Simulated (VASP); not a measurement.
**How SCF threshold and smearing change a VASP run on LaSiGeOs2**

Aim: find what the SCF threshold and smearing change for LaSiGeOs2, and what they cost. The atoms are off their equilibrium sites, so that forces can be compared too. The series runs use PBEsol, on a cell relaxed with PBE. The SCF threshold tried: EDIFF = 0.01; EDIFF = 0.001; EDIFF = 1E-04; EDIFF = 1E-05; EDIFF = 1E-06; EDIFF = 1E-08. The smearing tried: ISMEAR = 0, SIGMA = 0.01; ISMEAR = 0, SIGMA = 0.05; ISMEAR = 0, SIGMA = 0.1; ISMEAR = 0, SIGMA = 0.2; ISMEAR = 0, SIGMA = 0.5; ISMEAR = 1, SIGMA = 0.01; ISMEAR = 1, SIGMA = 0.05; ISMEAR = 1, SIGMA = 0.1; ISMEAR = 1, SIGMA = 0.2; ISMEAR = 1, SIGMA = 0.5; ISMEAR = -5. The cell is invented: it takes the structure of a Materials Project entry for CeSiGePd2 (space group 107 there), with some of its atoms replaced by other elements, volume scaled by an estimate. It may not be a known or stable phase.

Main program and level: VASP 6.6.1; PBE; plane waves and PAW (Os, La, Ge_d, Si), in the first sound run; inputs show where later runs differ.

## Step 1: The starting structure

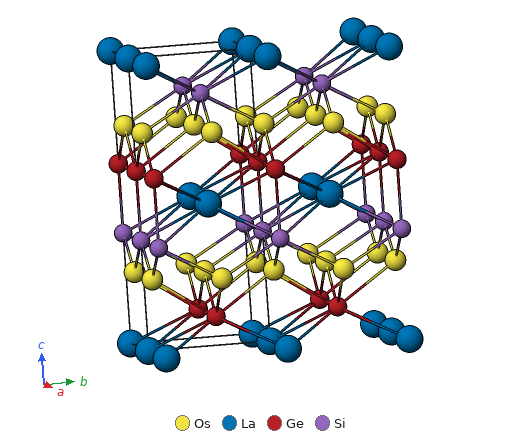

The starting structure, seen slightly off an axis (osmium yellow, lanthanum blue, germanium red, silicon purple). 2×2×1 cells are drawn. This picture shows the conventional cell, with its axes. Some periodic images of atoms are drawn too.

## Step 2: Rough relaxation of the start cell

The start is only an estimate, so a cheap relaxation brings it near a minimum before any careful run. PBE, the usual starting point, adds the gradient of the density.

File INCAR:

```
SYSTEM = LaSiGeOs2
PREC = Normal
ENCUT = 410
EDIFF = 1E-05
NELM = 60
ISMEAR = -1
SIGMA = 0.05
LREAL = .FALSE.
ALGO = Fast
GGA = PE
NBANDS = 28
LORBIT = 11
LWAVE = .FALSE.
LCHARG = .FALSE.
KPAR = 2
IBRION = 2
NSW = 40
ISIF = 3
EDIFFG = -0.04
```

File POSCAR:

```
LaSiGeOs2
1.0
   -2.1762280000      2.1762280000      5.1958550000
    2.1762280000     -2.1762280000      5.1958550000
    2.1762280000      2.1762280000     -5.1958550000
Os La Ge Si
2 1 1 1
Direct
    0.7558330000      0.2558330000      0.5000000000
    0.2558330000      0.7558330000      0.5000000000
    0.9989780000      0.9989780000      0.0000000000
    0.6133370000      0.6133370000      0.0000000000
    0.3760200000      0.3760200000      0.0000000000
```

File KPOINTS:

```
Automatic mesh
0
Gamma
5 5 5
0 0 0
```

Potentials, in the order of the species: Os, La, Ge_d and Si (PBE family, release 64).

Started as:

```sh
mpirun -np 2 vasp_std
```

Log:

```text
[banner, memory and clock lines left out]
running    2 mpi-ranks, on    1 nodes
 distrk:  each k-point on    1 cores,    2 groups
 distr:  one band on    1 cores,    1 groups

 POSCAR found type information on POSCAR OsLaGeSi
 POSCAR found :  4 types and       5 ions
 LDA part: xc-table for (Slater+PW92), standard interpolation
 POSCAR, INCAR and KPOINTS ok, starting setup
 FFT: planning ... GRIDC
 FFT: planning ... GRID_SOFT
 FFT: planning ... GRID
 WAVECAR not read
 entering main loop
       N       E                     dE             d eps       ncg     rms          rms(c)
DAV:   1     0.368044911229E+03    0.36804E+03   -0.16197E+04  1108   0.243E+03
DAV:   2     0.449590850853E+02   -0.32309E+03   -0.30779E+03  1136   0.539E+02
DAV:   3    -0.298588643157E+02   -0.74818E+02   -0.71337E+02  1300   0.199E+02
DAV:   4    -0.406424469344E+02   -0.10784E+02   -0.10233E+02  1832   0.654E+01
DAV:   5    -0.415782635048E+02   -0.93582E+00   -0.89460E+00  1632   0.147E+01    0.173E+01
RMM:   6    -0.396398452243E+02    0.19384E+01   -0.20934E+01  1619   0.286E+01    0.382E+00
RMM:   7    -0.395751628255E+02    0.64682E-01   -0.43002E+00  1623   0.137E+01    0.345E+00
RMM:   8    -0.394678672956E+02    0.10730E+00   -0.13444E+00  1620   0.718E+00    0.148E+00
RMM:   9    -0.395000671309E+02   -0.32200E-01   -0.45866E-01  1750   0.289E+00    0.752E-01
RMM:  10    -0.395016154749E+02   -0.15483E-02   -0.12598E-01  1764   0.185E+00    0.609E-01
RMM:  11    -0.395090425794E+02   -0.74271E-02   -0.82859E-02  1771   0.981E-01    0.168E-01
RMM:  12    -0.395117217445E+02   -0.26792E-02   -0.32166E-02  1749   0.756E-01    0.853E-02
RMM:  13    -0.395139154161E+02   -0.21937E-02   -0.22664E-02  1768   0.493E-01    0.520E-02
RMM:  14    -0.395149621664E+02   -0.10468E-02   -0.11782E-02  1729   0.418E-01    0.199E-02
RMM:  15    -0.395158929756E+02   -0.93081E-03   -0.93827E-03  1691   0.318E-01    0.174E-02
RMM:  16    -0.395163988069E+02   -0.50583E-03   -0.51161E-03  1651   0.265E-01    0.133E-02
RMM:  17    -0.395167735680E+02   -0.37476E-03   -0.38018E-03  1588   0.227E-01    0.666E-03
RMM:  18    -0.395170172591E+02   -0.24369E-03   -0.24610E-03  1507   0.202E-01    0.672E-03
RMM:  19    -0.395172031330E+02   -0.18587E-03   -0.18812E-03  1430   0.184E-01    0.698E-03
RMM:  20    -0.395173342189E+02   -0.13109E-03   -0.13303E-03  1385   0.171E-01    0.186E-03
RMM:  21    -0.395174347075E+02   -0.10049E-03   -0.10295E-03  1298   0.158E-01    0.762E-03
RMM:  22    -0.395175038003E+02   -0.69093E-04   -0.70548E-04  1257   0.148E-01    0.366E-03
RMM:  23    -0.395175740126E+02   -0.70212E-04   -0.71565E-04  1226   0.138E-01    0.591E-03
RMM:  24    -0.395176091697E+02   -0.35157E-04   -0.38872E-04  1206   0.132E-01    0.572E-03
RMM:  25    -0.395176430583E+02   -0.33889E-04   -0.35115E-04  1169   0.125E-01    0.624E-03
RMM:  26    -0.395176651186E+02   -0.22060E-04   -0.23157E-04  1144   0.120E-01    0.607E-03
RMM:  27    -0.395176873829E+02   -0.22264E-04   -0.23443E-04  1122   0.117E-01    0.692E-03
RMM:  28    -0.395177013559E+02   -0.13973E-04   -0.15286E-04  1091   0.113E-01    0.637E-03
RMM:  29    -0.395177166153E+02   -0.15259E-04   -0.17059E-04  1077   0.112E-01    0.614E-03
RMM:  30    -0.395177232651E+02   -0.66498E-05   -0.78327E-05  1058   0.108E-01
   1 F= -.39517723E+02 E0= -.39503638E+02  d E =-.395177E+02
 curvature:   0.00 expect dE= 0.000E+00 dE for cont linesearch  0.000E+00
 trial: gam= 0.00000 g(F)=  0.623E+00 g(S)=  0.161E+01 ort = 0.000E+00 (trialstep = 0.100E+01)
 search vector abs. value=  0.224E+01
 bond charge predicted
       N       E                     dE             d eps       ncg     rms          rms(c)
DAV:   1    -0.524178094796E+02   -0.12900E+02   -0.33639E+02  1536   0.159E+02    0.364E+01
RMM:   2    -0.410293951146E+02    0.11388E+02   -0.34785E+01  1640   0.711E+01    0.990E+00
RMM:   3    -0.391653720984E+02    0.18640E+01   -0.92344E+00  1636   0.244E+01    0.563E+00
RMM:   4    -0.386603750770E+02    0.50500E+00   -0.29919E+00  1654   0.141E+01    0.281E+00
RMM:   5    -0.386846553698E+02   -0.24280E-01   -0.57966E-01  1727   0.649E+00    0.171E+00
RMM:   6    -0.386794246886E+02    0.52307E-02   -0.21139E-01  1591   0.418E+00    0.550E-01
RMM:   7    -0.386845242368E+02   -0.50995E-02   -0.73312E-02  1745   0.196E+00    0.479E-01
RMM:   8    -0.386870377058E+02   -0.25135E-02   -0.28419E-02  1797   0.100E+00    0.139E-01
RMM:   9    -0.386879192963E+02   -0.88159E-03   -0.10076E-02  1764   0.635E-01    0.147E-01
RMM:  10    -0.386884030073E+02   -0.48371E-03   -0.51634E-03  1736   0.424E-01    0.736E-02
RMM:  11    -0.386886480820E+02   -0.24507E-03   -0.24539E-03  1696   0.338E-01    0.351E-02
RMM:  12    -0.386888063454E+02   -0.15826E-03   -0.16259E-03  1646   0.266E-01    0.231E-02
RMM:  13    -0.386889048569E+02   -0.98511E-04   -0.10040E-03  1578   0.228E-01    0.178E-02
RMM:  14    -0.386889714058E+02   -0.66549E-04   -0.66758E-04  1476   0.194E-01    0.228E-02
RMM:  15    -0.386890194184E+02   -0.48013E-04   -0.49031E-04  1381   0.179E-01    0.151E-02
RMM:  16    -0.386890501764E+02   -0.30758E-04   -0.29901E-04  1267   0.166E-01    0.205E-02
RMM:  17    -0.386890845719E+02   -0.34396E-04   -0.36510E-04  1215   0.157E-01    0.164E-02
RMM:  18    -0.386890993660E+02   -0.14794E-04   -0.16559E-04  1187   0.149E-01    0.171E-02
RMM:  19    -0.386891203464E+02   -0.20980E-04   -0.21503E-04  1150   0.140E-01    0.170E-02
RMM:  20    -0.386891315421E+02   -0.11196E-04   -0.12542E-04  1085   0.136E-01    0.166E-02
RMM:  21    -0.386891422054E+02   -0.10663E-04   -0.11841E-04  1049   0.133E-01    0.165E-02
RMM:  22    -0.386891507121E+02   -0.85067E-05   -0.92057E-05  1012   0.128E-01
   2 F= -.38689151E+02 E0= -.38683077E+02  d E =0.828573E+00
[... from here on, the cycles between the ionic steps are left out ...]
   4 F= -.40003070E+02 E0= -.39992766E+02  d E =-.485347E+00
   5 F= -.40124516E+02 E0= -.40115465E+02  d E =-.121446E+00
   6 F= -.40144933E+02 E0= -.40136390E+02  d E =-.141863E+00
   7 F= -.40145271E+02 E0= -.40136768E+02  d E =-.142200E+00
   8 F= -.40143392E+02 E0= -.40134619E+02  d E =0.187913E-02
   9 F= -.40146737E+02 E0= -.40138140E+02  d E =-.146641E-02
  10 F= -.40146735E+02 E0= -.40138127E+02  d E =-.146444E-02
  11 F= -.40146740E+02 E0= -.40138137E+02  d E =-.146880E-02
  12 F= -.40146741E+02 E0= -.40138141E+02  d E =-.147073E-02
 curvature:  -0.13 expect dE=-0.262E-03 dE for cont linesearch -0.753E-08
 trial: gam= 0.23971 g(F)=  0.261E-03 g(S)=  0.171E-02 ort = 0.214E-04 (trialstep = 0.878E+00)
 search vector abs. value=  0.245E-02
 bond charge predicted
       N       E                     dE             d eps       ncg     rms          rms(c)
DAV:   1    -0.401517320990E+02   -0.49903E-02   -0.21758E-01  1496   0.491E+00    0.391E-01
RMM:   2    -0.401486287198E+02    0.31034E-02   -0.10782E-02  1597   0.975E-01    0.227E-01
RMM:   3    -0.401478638791E+02    0.76484E-03   -0.22744E-03  1630   0.433E-01    0.113E-01
RMM:   4    -0.401476406436E+02    0.22324E-03   -0.12386E-03  1625   0.265E-01    0.294E-02
RMM:   5    -0.401476599368E+02   -0.19293E-04   -0.30413E-04  1537   0.133E-01    0.182E-02
RMM:   6    -0.401476675000E+02   -0.75632E-05   -0.10870E-04  1128   0.991E-02    0.616E-03
RMM:   7    -0.401476717289E+02   -0.42289E-05   -0.48743E-05   922   0.714E-02
  13 F= -.40147672E+02 E0= -.40139021E+02  d E =-.930245E-03
 trial-energy change:   -0.000930  1 .order   -0.000956   -0.001737   -0.000175
 step:   0.9766(harm=  0.9766)  dis= 0.00152  next Energy=   -40.147707 (dE=-0.966E-03)
 reached required accuracy - stopping structural energy minimisation
```

Elapsed: 1.8 min, on 2 MPI ranks of Intel Xeon 6975P-C (Granite Rapids), shared host; peak memory 0.41 GiB.

The logs omit lines about the potential files and the build; timing stands in the text.

OUTCAR, selected parts (step 2):

```text
ion  position               nearest neighbor table
   1  0.756  0.256  0.500-   5 2.51   5 2.51   4 2.63   4 2.63   2 3.08   2 3.08   2 3.08   2 3.08
                             3 3.33   3 3.33   3 3.44   3 3.44
   2  0.256  0.756  0.500-   5 2.51   5 2.51   4 2.63   4 2.63   1 3.08   1 3.08   1 3.08   1 3.08
                             3 3.33   3 3.33   3 3.44   3 3.44
   3  0.999  0.999  0.000-   4 3.30   4 3.30   4 3.30   4 3.30   5 3.33   5 3.33   5 3.33   5 3.33
                             1 3.33   1 3.33   2 3.33   2 3.33   1 3.44   2 3.44   1 3.44   2 3.44
   4  0.613  0.613  0.000-   5 2.47   1 2.63   2 2.63   1 2.63   2 2.63   3 3.30   3 3.30   3 3.30
                             3 3.30
   5  0.376  0.376  0.000-   4 2.47   2 2.51   1 2.51   2 2.51   1 2.51   3 3.33   3 3.33   3 3.33
                             3 3.33

  LATTYP: Found a body centered tetragonal cell.
 ALAT       =     4.3524560000
 C/A-ratio  =     2.3875508449

 Subroutine GETGRP returns: Found  8 space group operations
 (whereof  8 operations were pure point group operations)

The static configuration has the point symmetry C_4v.

 Found     18 irreducible k-points:

   k-points           NKPTS =     18   k-points in BZ     NKDIM =     18   number of bands    NBANDS=     28

   dimension x,y,z NGX =    30 NGY =   30 NGZ =   30
   dimension x,y,z NGXF=    60 NGYF=   60 NGZF=   60

   ENCUT  =  410.0 eV  30.13 Ry    5.49 a.u.   9.97  9.97  9.97*2*pi/ulx,y,z

   NELECT =      45.0000    total number of electrons

 k-points in reciprocal lattice and weights: Automatic mesh
   0.00000000  0.00000000  0.00000000       0.008
   0.20000000  0.00000000  0.00000000       0.064
   0.40000000 -0.00000000  0.00000000       0.064
   0.20000000  0.20000000  0.00000000       0.064
   0.40000000  0.20000000  0.00000000       0.128
  -0.40000000  0.20000000 -0.00000000       0.128
  -0.20000000  0.20000000  0.00000000       0.032
   0.40000000  0.40000000  0.00000000       0.064
  -0.40000000  0.40000000  0.00000000       0.032
[...]
-0.40000000  0.40000000  0.40000000       0.032
  -0.40000000 -0.40000000  0.40000000       0.016

 average (electrostatic) potential at core
       1 -43.1044       2 -43.1044       3 -95.2009       4 -70.3349       5 -80.5010

 E-fermi :   8.4244

 k-point     1 :       0.0000    0.0000    0.0000
  band No.  band energies     occupation
    ...
     19       7.1344      2.00000
     20       7.7662      2.00000
     21       7.9642      1.99980
     22       7.9642      1.99980
     23       8.0825      1.99786
     24       8.6591      0.01812
     25      10.3695      0.00000
     26      10.3695      0.00000
     27      10.3711      0.00000
     28      11.0059      0.00000

 k-point     2 :       0.2000    0.0000    0.0000
  band No.  band energies     occupation
    ...
     19       7.2992      2.00000
     20       7.6312      2.00000
     21       7.7137      2.00000
     22       7.9181      1.99992
     23       8.1205      1.99542
     24       8.7445      0.00331
     25       9.9967      0.00000
     26      10.4693      0.00000
     27      10.5773      0.00000
     28      11.0902      0.00000

 k-point     3 :       0.4000   -0.0000    0.0000
  band No.  band energies     occupation
    ...
     19       6.8321      2.00000
     20       6.8497      2.00000
     21       7.0502      2.00000
     22       7.4855      2.00000
     23       8.0463      1.99896
     24       9.4934      0.00000
     25       9.9793      0.00000
     26      10.8036      0.00000
     27      10.9134      0.00000
     28      11.1432      0.00000

  Total       -0.0383578     -0.0383578     -0.0754101      0.0000000      0.0000000      0.0000000
  in kB       -0.6628343     -0.6628343     -1.3031086      0.0000000      0.0000000      0.0000000
  external PRESSURE =      -0.8762591 kB  Pullay stress =       0.0000000 kB

  energy-cutoff  :      410.00
  volume of cell :       92.72
      direct lattice vectors                 reciprocal lattice vectors
    -2.134425183  2.134425183  5.087891646     0.000000000  0.234255107  0.098272533
     2.134425183 -2.134425183  5.087891646     0.234255107  0.000000000  0.098272533
     2.134425183  2.134425183 -5.087891646     0.234255107  0.234255107  0.000000000

 POSITION                                       TOTAL-FORCE (eV/Angst)
 -----------------------------------------------------------------------------------
      0.00000      2.13443      2.59244        -0.000000     -0.000000     -0.017260
      2.13443      0.00000      2.59244         0.000000      0.000000     -0.017260
      0.00000      0.00000      0.00347         0.000000      0.000000      0.020757
      0.00000      0.00000      6.39304        -0.000000     -0.000000      0.020242
      0.00000      0.00000      3.68230         0.000000      0.000000     -0.006478
 -----------------------------------------------------------------------------------
    total drift:                               -0.000021     -0.000021      0.000237

  FREE ENERGIE OF THE ION-ELECTRON SYSTEM (eV)
  ---------------------------------------------------
  free  energy   TOTEN  =       -40.1476717289 eV

  energy  without entropy=      -40.1303702937  energy(sigma->0) =      -40.13902101

 reached required accuracy - stopping structural energy minimisation

 total charge
# of ion       s       p       d       f       tot
--------------------------------------------------
    1        0.590   0.574   6.197   0.000   7.361
    2        0.590   0.574   6.197   0.000   7.361
    3        2.021   5.653   0.716   0.150   8.540
    4        1.101   1.331  10.107   0.000  12.539
    5        0.744   0.922   0.000   0.000   1.666
--------------------------------------------------
tot          5.046   9.053  23.217   0.150  37.466

[... 3 further parts left out ...]
```

CONTCAR:

```
LaSiGeOs2
   1.00000000000000
    -2.1344251827792347    2.1344251827792347    5.0878916463647528
     2.1344251827792347   -2.1344251827792347    5.0878916463647528
     2.1344251827792347    2.1344251827792347   -5.0878916463647528
  Os              La              Ge              Si
     2     1     1     1
Direct
     0.7547656033149459    0.2547656033149459    0.5000000000000000
     0.2547656033149459    0.7547656033149459    0.5000000000000000
     0.0003406407582325    0.0003406407582325    0.0000000000000000
     0.6282599281250459    0.6282599281250459    0.0000000000000000
     0.3618692244868342    0.3618692244868342    0.0000000000000000
```

This run has no spin polarisation. Its electron count is odd, so without a moment it is a metal by construction. The k-mesh is coarse for a metal. This relaxation is a rough one on cheap settings, only to bring the start near its minimum. The run keeps the 8 symmetry operations of its start, so it cannot find a distortion of lower symmetry.

The steps of the relaxation:

```csv
step,energy less that of the first step (eV),largest force (eV/Å),pressure (GPa),volume (Å³)
1,0.0000,2.5658,-12.10,98.43
2,0.8286,1.9715,39.28,78.73
3,-0.4829,1.4022,1.51,90.11
4,-0.4853,1.3311,2.39,89.77
5,-0.6068,0.4058,1.12,91.40
6,-0.6272,0.0479,0.65,92.36
7,-0.6275,0.0980,0.68,92.46
8,-0.6257,0.1447,-1.50,93.50
9,-0.6290,0.0592,-0.19,92.87
10,-0.6290,0.0649,-0.34,92.90
11,-0.6290,0.0644,-0.32,92.89
12,-0.6290,0.0617,-0.28,92.88
13,-0.6299,0.0208,-0.09,92.72
```

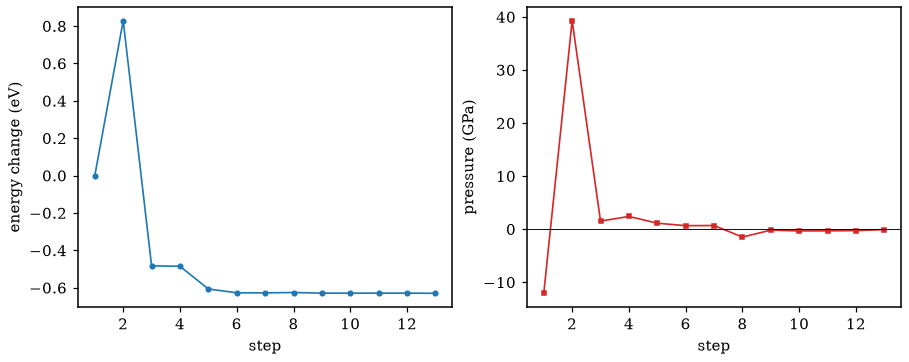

Energy and pressure along the relaxation.

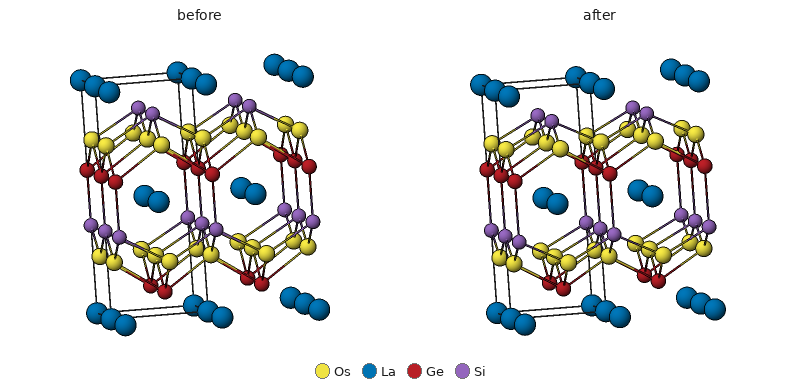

Before and after, at one scale.

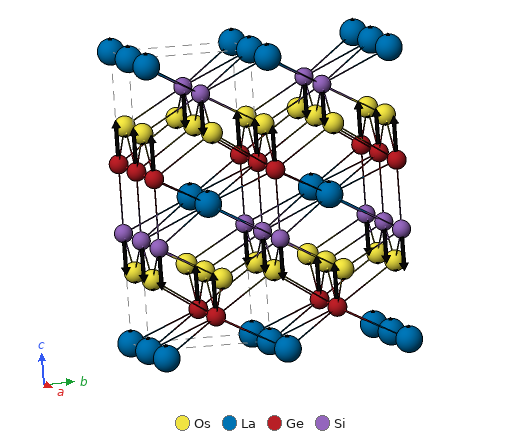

Displacements in the relaxation, exaggerated, measured against the changing cell; the longest in the cell stands for 0.15 Å. 2×2×1 conventional cells are drawn. Some periodic images of atoms are drawn too.

```csv
"conventional cell, symmetrised",before,after,change
a (Å),4.352,4.269,-1.9 %
b (Å),4.352,4.269,-1.9 %
c (Å),10.392,10.176,-2.1 %
volume (Å³/atom),19.69,18.54,-5.8 %
```

The atoms that moved most (Å, as changes of fractional coordinates times the final cell):

```csv
atom,dx,dy,dz,length
Ge4,0.000,0.000,0.152,0.152
Si5,0.000,0.000,-0.144,0.144
La3,0.000,0.000,0.014,0.014
Os1,0.000,0.000,-0.011,0.011
Os2,0.000,0.000,-0.011,0.011
```

The relaxed structure:

```xyz
5
Lattice="-2.1344 2.1344 5.0879 2.1344 -2.1344 5.0879 2.1344 2.1344 -5.0879" Properties=species:S:1:pos:R:3 pbc="T T T"
Os    0.0000    2.1344    2.5924
Os    2.1344    0.0000    2.5924
La    0.0000    0.0000   10.1792
Ge    0.0000    0.0000    6.3930
Si    0.0000    0.0000    3.6823
```

Numbers from this step:

```
electrons                       : 45
bands                           : 28
irreducible k points            : 18
symmetry operations             : 8
free energy (TOTEN)             : -40.15 eV
energy at zero smearing         : -40.14 eV
Fermi energy                    : 8.424 eV
pressure                        : -0.08763 GPa
metallic                        : yes
SCF cycles over all ionic steps : 181
```

It ends with a largest force of 0.021 eV/Å and a pressure of -0.09 GPa.

(Part 1 of 5 ends here.)

[Lines on the potential files, build, host, timing and source positions are cut from VASP's logs without a mark.]

[Logs are printed without paths, hosts, clocks, repeated set-up lines and the standing remarks that a program may print on its own settings, such as how far it seeks lower states.]

[Hosts, paths, dates, database ids (printed as entryN), source tags and the programs' standing remarks are cut or masked in the printed files.]

[A measured line is paired with the nearest computed mode of its activity, which favours agreement.]

[In band tables of VASP the shares of atoms and orbitals are scaled to a sum of 1 inside the atoms' spheres.]
